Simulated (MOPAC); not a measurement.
# C8H10O (4-ethylphenol) at PM6-DH2, part 2 of 2

MOPAC 23.2.5. Earlier steps stand in the parts before.

### 3 The doublet cation: a geometry optimisation at PM6-DH2

run.mop reads:

```
pm6-dh2 cycles=300 uhf disp gnorm=0.05 charge=1 aux(precision=9) threads=1
C8H10O, PM6-DH2

C      1.950204 1    -1.181455 1    -1.552911 1
C      1.934282 1    -0.443565 1    -0.214039 1
C      0.537566 1    -0.031451 1     0.165567 1
C      0.035424 1     1.215417 1    -0.232207 1
C     -1.262699 1     1.605699 1     0.107471 1
C     -2.047564 1     0.717143 1     0.852817 1
O     -3.337538 1     1.010261 1     1.236629 1
C     -1.573640 1    -0.540118 1     1.263869 1
C     -0.277194 1    -0.902956 1     0.911979 1
H      1.555042 1    -0.553862 1    -2.360630 1
H      1.332639 1    -2.087045 1    -1.518062 1
H      2.966404 1    -1.481243 1    -1.829923 1
H      2.597828 1     0.444080 1    -0.266067 1
H      2.373760 1    -1.087581 1     0.575438 1
H      0.660199 1     1.891974 1    -0.814908 1
H     -1.646396 1     2.571743 1    -0.201213 1
H     -3.622648 1     1.901698 1     0.924327 1
H     -2.219264 1    -1.197688 1     1.840889 1
H      0.109492 1    -1.875188 1     1.217803 1
```

Command:

```
mopac run.mop
```

run.out, cut to the lines that bear on the results:

```text
MOPAC v23.2.5
PM6-DH2 CALCULATION RESULTS
[...]
 *  GNORM      - EXIT WHEN GRADIENT NORM DROPS BELOW 0.050
[...]
           Empirical Formula: C8 H10 O  =    19 atoms
      MOLECULAR POINT GROUP   :   C1
[...]
 CYCLE:     1 TIME:   0.027 TIME LEFT:  2.00D  GRAD.:   149.658 HEAT:  156.2643
[...]
 CYCLE:    49 TIME:   0.008 TIME LEFT:  2.00D  GRAD.:     0.048 HEAT:  150.7072
[...]
     SCF FIELD WAS ACHIEVED
[...]
                              SUM =        150.70725 KCAL/MOL = FINAL HEAT OF FORMATION
          TOTAL ENERGY            =      -1399.05344 EV
          ELECTRONIC ENERGY       =      -6719.78842 EV
          CORE-CORE REPULSION     =       5320.73498 EV
          COSMO AREA              =        167.40 SQUARE ANGSTROMS
          COSMO VOLUME            =        164.55 CUBIC ANGSTROMS
          GRADIENT NORM           =          0.04766          =       0.01093 PER ATOM
          IONIZATION POTENTIAL    =         14.305761 EV
          ALPHA SOMO LUMO (EV)    =        -14.306 -5.667
          BETA  SOMO LUMO (EV)    =        -15.517 -7.414
          NO. OF ALPHA ELECTRONS  =         24
          NO. OF BETA  ELECTRONS  =         23
          MOLECULAR WEIGHT        =        122.1664         POINT GROUP:  C1
[...]
              NET ATOMIC CHARGES AND DIPOLE CONTRIBUTIONS
  ATOM NO.   TYPE          CHARGE      No. of ELECS.   s-Pop       p-Pop
    1          C          -0.435753        4.4358     1.08205     3.35371
    2          C          -0.314272        4.3143     1.08762     3.22666
    3          C           0.195145        3.8049     1.13389     2.67097
    4          C          -0.072784        4.0728     1.12693     2.94585
    5          C          -0.271284        4.2713     1.12504     3.14625
    6          C           0.373622        3.6264     1.11987     2.50651
    7          O          -0.259228        6.2592     1.80768     4.45154
    8          C          -0.159176        4.1592     1.12643     3.03274
    9          C          -0.133486        4.1335     1.12421     3.00928
   10          H           0.162951        0.8370     0.83705
   11          H           0.164381        0.8356     0.83562
   12          H           0.182960        0.8170     0.81704
[...]
                    (S**2)  =    0.822343
[...]
 * JOB ENDED NORMALLY *
[...]
```

Run time: 0.59 s. Hardware: 1 thread of AMD EPYC 7R43 (Zen 3), shared host.

Step by step:

| step | energy from the first frame kept (eV) | largest force (eV/Å) |
| --- | --- | --- |
| 0 | 0.0000 | 3.5501 |
| 2 | -0.2104 | 0.9375 |
| 4 | -0.2298 | 0.5199 |
| 6 | -0.2386 | 0.1319 |
| 8 | -0.2395 | 0.1322 |
| 10 | -0.2402 | 0.0564 |
| 12 | -0.2403 | 0.1488 |
| 14 | -0.2406 | 0.0580 |
| 16 | -0.2407 | 0.0409 |
| 18 | -0.2408 | 0.0504 |
| 20 | -0.2409 | 0.0156 |
| 22 | -0.2409 | 0.0120 |
| 24 | -0.2409 | 0.0050 |
| 26 | -0.2409 | 0.0035 |
| 28 | -0.2409 | 0.0036 |
| 30 | -0.2409 | 0.0028 |
| 32 | -0.2409 | 0.0021 |
| 34 | -0.2409 | 0.0023 |
| 36 | -0.2409 | 0.0016 |
| 38 | -0.2409 | 0.0025 |
| 40 | -0.2409 | 0.0020 |
| 42 | -0.2410 | 0.0052 |
| 44 | -0.2410 | 0.0036 |
| 46 | -0.2410 | 0.0015 |
| 48 | -0.2410 | 0.0009 |

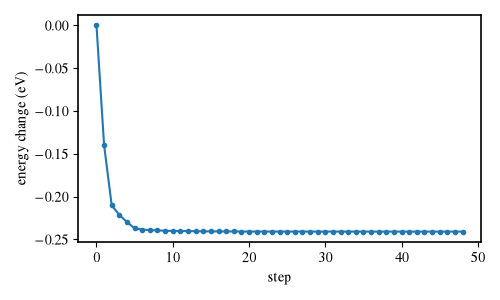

Energy along the run.

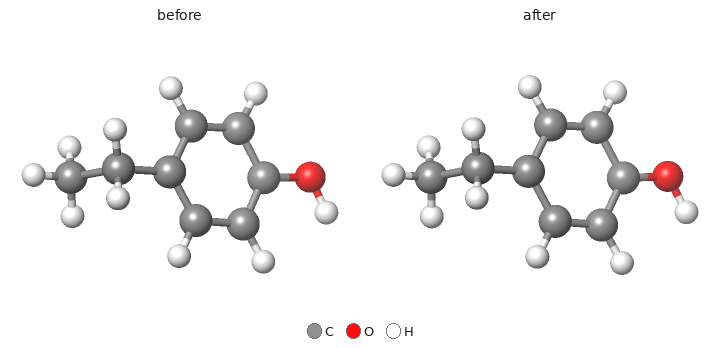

Before and after, at one scale.

After the run. Some bond lengths: C1–C2 1.531 Å, C2–C3 1.485 Å, C3–C4 1.441 Å, C4–C5 1.368 Å, C5–C6 1.439 Å, C6–O7 1.319 Å, C6–C8 1.448 Å, C3–C9 1.433 Å, C8–C9 1.369 Å, C1–H10 1.097 Å, C1–H11 1.098 Å, C1–H12 1.103 Å, C2–H13 1.116 Å, C2–H14 1.116 Å, C4–H15 1.101 Å, C5–H16 1.096 Å. Some angles: C1–C2–C3 110.2°, C2–C3–C4 120.2°, C2–C3–C9 120.6°, C4–C3–C9 119.1°, C3–C4–C5 121.1°, C4–C5–C6 118.9°, C5–C6–O7 124.5°, C5–C6–C8 121.0°, O7–C6–C8 114.5°, C6–C8–C9 118.8°.

### 4 Outcome

The summary covers parts 1 to 2.

Level: PM6-DH2.

| quantity | value |
| --- | --- |
| run 1, PM6-DH2: total energy at the end | -51.71233 Eh |
| run 1, PM6-DH2: dipole moment | 1.62 D |
| run 1, PM6-DH2: HOMO energy | -8.80 eV |
| run 1, PM6-DH2: LUMO energy | 0.19 eV |
| run 1, PM6-DH2: HOMO–LUMO gap | 8.99 eV |
| run 1, PM6-DH2: dispersion energy | -7.72 kJ/mol |
| run 1, PM6-DH2: heat of formation | -36.3 kcal/mol |
| doublet cation: total energy at the end | -51.41427 Eh |
| doublet cation: HOMO energy (over α and β) | -14.31 eV |
| doublet cation: LUMO energy (over α and β) | -7.41 eV |
| doublet cation: dispersion energy | -7.81 kJ/mol |
| doublet cation: heat of formation | 150.7 kcal/mol |
| doublet cation: ⟨S²⟩ | 0.822 |
| adiabatic ionisation energy (to the doublet cation, no zero-point term) | 8.110 eV |

What this shows: The adiabatic ionisation energy (to the doublet cation, no zero-point term) is 8.11 eV (782 kJ/mol). The optimisation (run 1, PM6-DH2) took 46 steps and changed the energy by -0.189 eV. The measured heat of formation at 298 K is -34.4 kcal/mol (CRC Handbook of Chemistry and Physics); the method is off by -1.9 kcal/mol. The optimisation (doublet cation) took 48 steps and changed the energy by -0.241 eV.
